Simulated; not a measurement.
## Run report: Ga6HN6 (charge −1), single-point calculation

System: Ga6HN6 (defect cell, 13 atoms in the cell, total charge −1).
Method: DFT, PBE, plane waves, PAW, no spin polarisation.

The structure derives from a Materials Project entry.

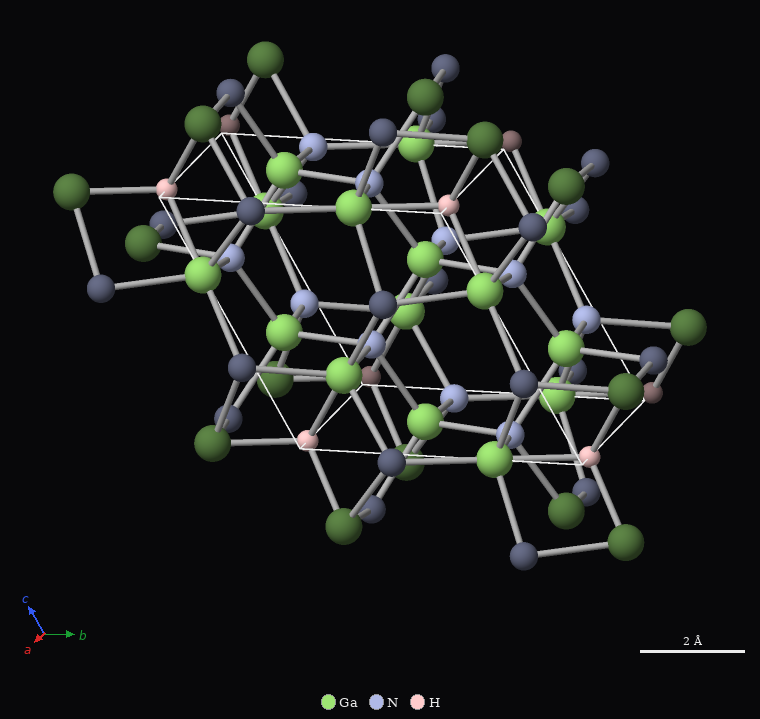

**Figure 1.** The structure (ball-and-stick view of the cell of the calculation, seen at an oblique angle; neighbours outside the cell are drawn fainter). An atom can appear more than once, as a periodic image. Near neighbours in the periodic cell (some may lie outside the picture): Ga has 4 N at 1.93 to 1.98 Å; Ga has 1 H at 1.84 Å and 4 N at 1.99 Å; N has 4 Ga at 1.93 to 1.99 Å; H has 3 Ga at 1.84 Å.

**The input**
```yaml
crystal:
  lattice:
    - [0.0, 0.0, -5.2431684262]
    - [4.827556226, 2.7871908866, 0.0]
    - [1.0e-10, -5.5743817732, 0.0]
  atoms:
    - { symbol: Ga, position: [0.4965270172, 0.6659701124, 0.6668411892] }
    - { symbol: Ga, position: [0.4965408082, 0.3330894218, 0.0003845177] }
    - { symbol: Ga, position: [0.4964953595, 0.9995135458, 0.333879292] }
    - { symbol: Ga, position: [-0.0036571247, 0.3098844552, 0.3107547968] }
    - { symbol: Ga, position: [-0.0036890064, -0.0004703099, 0.6900970649] }
    - { symbol: Ga, position: [-0.0036705772, 0.6891951012, 0.0004003538] }
    - { symbol: "N", position: [0.1279170901, 0.6454736992, 0.6463439268] }
    - { symbol: "N", position: [0.1279226709, 0.3535961549, 0.0004087081] }
    - { symbol: "N", position: [0.1278675758, 0.999538802, 0.3544449237] }
    - { symbol: "N", position: [0.6171250379, 0.3382343719, 0.3390863565] }
    - { symbol: "N", position: [0.617070523, -0.0004785982, 0.6616296942] }
    - { symbol: "N", position: [0.6171326017, 0.6608214265, 0.0003734567] }
    - { symbol: H, position: [0.8773395559, -0.0004506621, 0.0003110977] }
total_charge: -1
basis:
  ecutwfc: 420
  xc_grid: 2
  ecutrho_ratio: 12
kpoints:
  mp_grid: { grid: [3, 3, 3], shift: [0.0, 0.0, 0.0] }
hamiltonian:
  xc: pbe
scf:
  occupations: { method: gaussian, width: 0.1 }
output:
  forces: true
  eigenvalues: true
```

Hardware: 4 threads of Arm Neoverse V2, 24 GiB of memory available, shared host.

Launch command:
```bash
dft run input.yaml --threads 4 --pin off --max-ram 10240MiB --backend cpu --events-out ev --progress --plain --runs-dir out
```

**The program's output**
```
Engine: dft, aarch64-unknown-linux-gnu
Pseudopotentials: kind: paw
Pseudopotential: Ga, paw, valence charge 13, recommended cutoff 420 eV (normal), Ga.paw
Pseudopotential: N, paw, valence charge 5, recommended cutoff 420 eV (normal), N.paw
Pseudopotential: H, paw, valence charge 1, recommended cutoff 420 eV (normal), H.paw
Functional definition: PBE
  parameter kappa = 0.804
  parameter beta = 0.06672455060314922
  exchange = pbe_x(kappa = kappa, mu = beta*pi^2/3)
  correlation = pbe_c(beta = beta)
Crystal: 13 atoms, lattice volume = 141.097 Å³
Basis set: ecut = 420 eV, 2777 PW (Γ), exchange–correlation on 128×144×144 points (8 copies of the dense FFT grid, shifted against one another)
Bands: 68, of which v1, the nominal top of the filled ones, is band 55 counted from 1 (54 counted from 0)
Symmetry: 1 space group operations
Space group: P1 (ITA 1), of the structure as read, at distance tolerance 5.2e-5 Å
k-points: 14 of 27 (time reversal used)
Non-local potential: Ga, projectors of the file, l = 0: 2, l = 1: 2, l = 2: 3, l = 3: 1
Non-local potential: N, projectors of the file, l = 0: 2, l = 1: 2, l = 2: 1
Non-local potential: H, projectors of the file, l = 0: 2, l = 1: 1
PAW form: soft (Blöchl's): semilocal exchange-correlation on the pseudo side does not see the compensation charge
PAW one-centre angular grid: Ga, 590 points (default); XC on 64 Gauss nodes
PAW one-centre angular grid: N, 110 points (default); XC on 64 Gauss nodes
PAW one-centre angular grid: H, 110 points (default); XC on 64 Gauss nodes
Initial density: superposition of atomic densities (neutral atoms scaled as one to the charged cell's electrons: chi_scale 0, normalization atom), corrected by the library's trained network
Initial wavefunctions: pseudopotential atomic-orbital guess
Functional: x = pbe(κ = 0.804, μ = 0.2195149727645171), c = pbe(β = 0.06672455060314922)
SCF iter   1: F=—  HF=-25010.854264 eV  |F-HF|=—  |Δ(HF+E_count)|=         —  Δρ=4.37e-2  dr2=1.72e0  ethr=1.77e-3  ⟨swp⟩=5.8  Hψ=3297  notcnv=0  defer=16
preconditioner: auto → Resta (q_TF=auto, 2.617 Å⁻¹)  ε∞=5.3  [insulator: Δε(μ)=1.543 eV  Ē_g=15.793 eV  σ=0.100 eV  W_gap=1.00  n_scr=46 (ndim 8)  ℏωp=32.8 eV  f_vac=0.011  D(μ)=0.00/eV (n_scr^D=0)  ε∞_Penn≈5.3]
SCF iter   2: F=—  HF=-25010.221788 eV  |F-HF|=—  |Δ(HF+E_count)|=   6.32e-1  Δρ=1.39e-2  dr2=2.58e-1  ethr=1.56e-3  ⟨swp⟩=2.0  Hψ=1871  notcnv=0  defer=102
SCF iter   3: F=—  HF=-25010.086627 eV  |F-HF|=—  |Δ(HF+E_count)|=   1.35e-1  Δρ=6.74e-3  dr2=6.81e-2  ethr=2.34e-4  ⟨swp⟩=2.0  Hψ=1662  notcnv=0  defer=46
automatic band count: iteration 3 solves 64 bands in place of 68: the levels show a gap, and the empty bands left out lie too high to hold charge; the band table lists the bands solved (type scf.n_extra_bands for more)
SCF iter   4: F=—  HF=-25010.067988 eV  |F-HF|=—  |Δ(HF+E_count)|=   1.86e-2  Δρ=2.23e-3  dr2=4.63e-3  ethr=6.19e-5  ⟨swp⟩=2.0  Hψ=1796  notcnv=0  defer=46
SCF iter   5: F=—  HF=-25010.072179 eV  |F-HF|=—  |Δ(HF+E_count)|=   4.19e-3  Δρ=9.70e-4  dr2=8.80e-4  ethr=4.21e-6  ⟨swp⟩=2.0  Hψ=1620  notcnv=0  defer=46
SCF iter   6: F=—  HF=-25010.072037 eV  |F-HF|=—  |Δ(HF+E_count)|=   1.42e-4  Δρ=1.93e-4  dr2=5.65e-5  ethr=8.00e-7  ⟨swp⟩=2.0  Hψ=1572  notcnv=0  defer=46
SCF iter   7: F=—  HF=-25010.072071 eV  |F-HF|=—  |Δ(HF+E_count)|=   3.31e-5  Δρ=1.31e-4  dr2=2.18e-5  ethr=5.14e-8  ⟨swp⟩=2.0  Hψ=1620  notcnv=0  defer=46
SCF iter   8: F=—  HF=-25010.072068 eV  |F-HF|=—  |Δ(HF+E_count)|=   2.73e-6  Δρ=3.84e-5  dr2=1.78e-6  ethr=1.98e-8  ⟨swp⟩=2.0  Hψ=1579  notcnv=0  defer=46
SCF iter   9: F=—  HF=-25010.072068 eV  |F-HF|=—  |Δ(HF+E_count)|=   4.45e-7  Δρ=1.33e-5  dr2=2.20e-7  ethr=1.62e-9  ⟨swp⟩=2.0  Hψ=1579  notcnv=0  defer=46
SCF iter  10: F=-25010.072068 eV  HF=-25010.072068 eV  |F-HF|=5.60e-8  |Δ(HF+E_count)|=   8.26e-9  Δρ=7.10e-6  dr2=6.11e-8  ethr=9.09e-11  ⟨swp⟩=10.7  Hψ=3869  notcnv=0
SCF 1 converged in 10 iterations: F = -25010.072068 eV  dr2 = 6.11e-8
  greatest PAW one-centre occupation: 0.996 electrons in one spin orbital (limit 2), on the Ga atom at site 4 (counted from 0), in its partial waves of l = 2
```

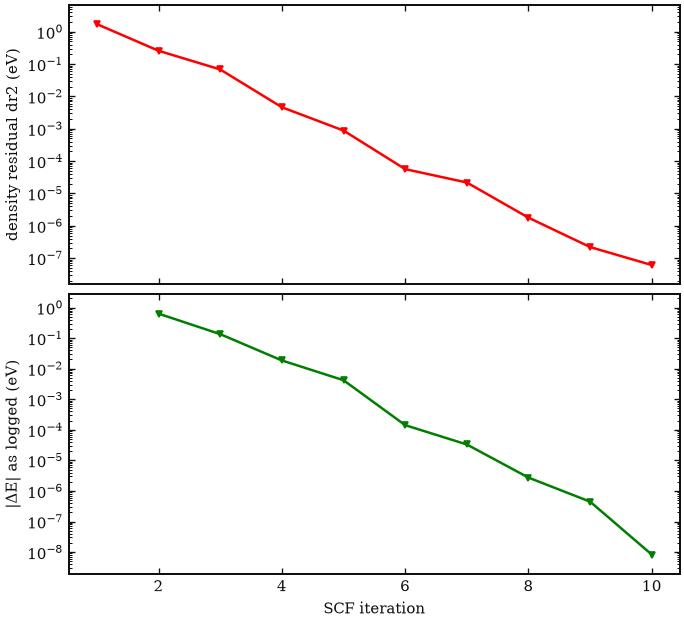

**Figure 2.** Convergence of the self-consistent field: density residual dr2 and size of the energy change against the SCF iteration. The residual falls at every step.

```
SCF converged after 10 iterations
Free energy (F): -25010.072068 eV
Harris-Foulkes:  -25010.072068 eV  (|F-HF|=5.60e-8)
Internal energy: -25010.072068 eV  (E = F + TS)
E sigma→0 (E₀):  -25010.072068 eV
Fermi energy:    11.353799 eV
--- Per-component energies (eV) ---
  E_band       = -48.198531
  E_kinetic    = 1512.004472
  E_local      = -11803.673731  (includes V_loc(G=0)·N_el)
  E_nonlocal   = 2852.474549
  E_hartree    = 5424.513663
  E_xc         = -792.019814
  E_vxc        = -829.876455  (∫ρ·V_xc dr)
  E_paw        = -12724.819823  (= ΣΔE_a)
  E_vpaw       = -2628.161928  (= ΣTr[D̂ρ^β])
  E_aug_tail   = -0.000002  (compensation charges beyond the density's cutoff)
  E_ewald      = -9478.551383
  E_smearing   = -0.000000  (= −TS)
  E_closure    = -0.000000  (closes the sum)
  E_deformation_potential = -17.701271  (in the stress; not in F)
  Σ components = -25010.072068   (vs F -25010.072068, Δ=0.00e0)
--- Forces (eV/Å), atoms counted from 1 ---
  atom   1  Ga     0.00485190    -0.00021692     0.00687271
  atom   2  Ga    -0.00567398    -0.00198760     0.00770318
  atom   3  Ga     0.00111928     0.00241891     0.00683575
  atom   4  Ga    -0.00085321     0.00164097    -0.01432760
  atom   5  Ga     0.00053722     0.00107527    -0.01441571
  atom   6  Ga     0.00052660     0.00084613    -0.01554727
  atom   7  N      0.00540572    -0.00398409     0.00390697
  atom   8  N     -0.00508211    -0.00322556     0.00395125
  atom   9  N     -0.00051100     0.00668204     0.00296970
  atom  10  N     -0.00056869     0.00056379     0.00149873
  atom  11  N      0.00014402    -0.00207838    -0.00006350
  atom  12  N      0.00055450     0.00038773     0.00185048
  atom  13  H     -0.00045012    -0.00212223     0.00875052
  max |Σ_I F_I| component: 1.48e-5 eV/Å
--- Band table (eV; the first three rows and the last of 14) ---
  k-point 0: bands = ["-6.4581", "-5.6070", "-5.6062", "-5.5867", "-5.3462", "-5.3460", "-4.2792", "-4.2792", "-4.2414", "-4.2076", "-4.1686", "-4.0948", "-4.0947", "-4.0699", "-4.0639", "-4.0551", "-4.0551", "-4.0285", "-4.0285", "-3.9301", "-3.9300", "-3.8880", "-3.8815", "-3.8812", "-3.8120", "-3.7988", "-3.7883", "-3.7882", "-3.7347", "-3.7347", "-3.7020", "-2.5463", "-2.2479", "-2.2477", "-2.0058", "-2.0057", "1.9162", "3.5804", "3.8546", "3.8549", "4.2528", "4.3282", "4.3290", "6.3691", "6.3702", "6.5105", "6.5116", "6.5122", "6.7937", "8.3825", "8.3825", "9.2877", "9.4691", "9.4693", "9.4784", "11.9595", "13.2675", "14.5320", "16.3982", "16.5159", "16.5171", "16.8761", "16.8766", "18.2134"]
  k-point 1: bands = ["-6.1402", "-5.7037", "-5.6519", "-5.5091", "-5.3930", "-5.3673", "-4.2363", "-4.2132", "-4.1920", "-4.1865", "-4.1547", "-4.1197", "-4.1139", "-4.0925", "-4.0663", "-4.0584", "-4.0495", "-4.0341", "-4.0156", "-3.9506", "-3.8928", "-3.8869", "-3.8693", "-3.8492", "-3.8284", "-3.8087", "-3.7963", "-3.7707", "-3.7501", "-3.7342", "-3.6684", "-3.1795", "-2.6092", "-2.3041", "-2.0855", "-1.8793", "2.3316", "3.0730", "3.6336", "4.0788", "4.5679", "5.1261", "5.2409", "5.8914", "6.1573", "6.4543", "6.8644", "7.0993", "7.6885", "7.8565", "7.9116", "8.0140", "8.9737", "9.0406", "10.2977", "13.3144", "14.7314", "14.8669", "15.0894", "15.3377", "15.5002", "16.5361", "16.6083", "17.1406"]
  k-point 2: bands = ["-6.1402", "-5.7038", "-5.6518", "-5.5091", "-5.3930", "-5.3673", "-4.2363", "-4.2132", "-4.1920", "-4.1865", "-4.1547", "-4.1197", "-4.1139", "-4.0925", "-4.0663", "-4.0584", "-4.0495", "-4.0341", "-4.0156", "-3.9506", "-3.8928", "-3.8868", "-3.8693", "-3.8492", "-3.8285", "-3.8087", "-3.7963", "-3.7707", "-3.7501", "-3.7342", "-3.6683", "-3.1795", "-2.6092", "-2.3041", "-2.0857", "-1.8792", "2.3318", "3.0732", "3.6335", "4.0787", "4.5676", "5.1259", "5.2406", "5.8919", "6.1578", "6.4541", "6.8640", "7.0991", "7.6884", "7.8565", "7.9120", "8.0139", "8.9737", "9.0408", "10.2978", "13.3143", "14.7311", "14.8677", "15.0893", "15.3376", "15.5001", "16.5364", "16.6084", "17.1407"]
  k-point 13: bands = ["-5.7220", "-5.6986", "-5.6977", "-5.4122", "-5.4051", "-5.4049", "-4.2021", "-4.1949", "-4.1948", "-4.1747", "-4.1747", "-4.1479", "-4.0973", "-4.0741", "-4.0741", "-4.0351", "-4.0296", "-4.0296", "-3.9583", "-3.9345", "-3.9344", "-3.8682", "-3.8415", "-3.8413", "-3.8221", "-3.8059", "-3.8058", "-3.7342", "-3.7341", "-3.6608", "-3.3596", "-3.2763", "-3.2762", "-2.5568", "-2.5566", "-2.5028", "2.5692", "3.6770", "3.6774", "4.2669", "4.5496", "4.5498", "6.2587", "6.2590", "6.2597", "7.3651", "7.3654", "7.4464", "8.0446", "8.0527", "8.0532", "8.3057", "8.3059", "8.3828", "9.1673", "13.7212", "13.7214", "14.1772", "14.7060", "14.7065", "16.2441", "16.5946", "16.5946", "17.0085"]
```

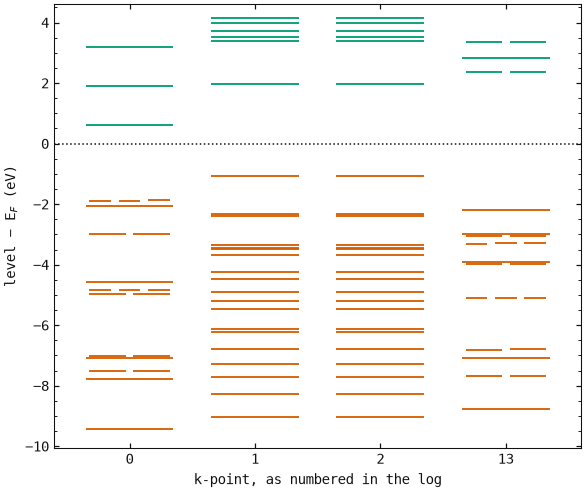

**Figure 3.** Kohn–Sham levels near the Fermi level (dotted) at the few k-points that the log prints; levels within 0.02 eV of each other stand side by side. Among these points the highest filled and lowest empty levels are 1.66 eV apart; the gap on the full mesh, 1.22 eV, has an edge at a point that isn't printed.

**Results in brief**

```csv
quantity,value
outcome,converged
electrons treated,110
free energy,−25010.0721 eV
Fermi energy,11.354 eV
gap on the k-point mesh,1.22 eV
largest force (length of the vector),0.016 eV/Å
wall time,4.7 s (CPU time 18 s)
peak memory,0.72 GiB
```

**Notes**

Settings chosen away from the usual ones: basis.ecutrho_ratio set to 12; scf.occupations.width set to 0.1 (from 0.02). The cell is charged and computed with a neutralising background, so its energy and pressure depend on the cell and aren't those of a real crystal.
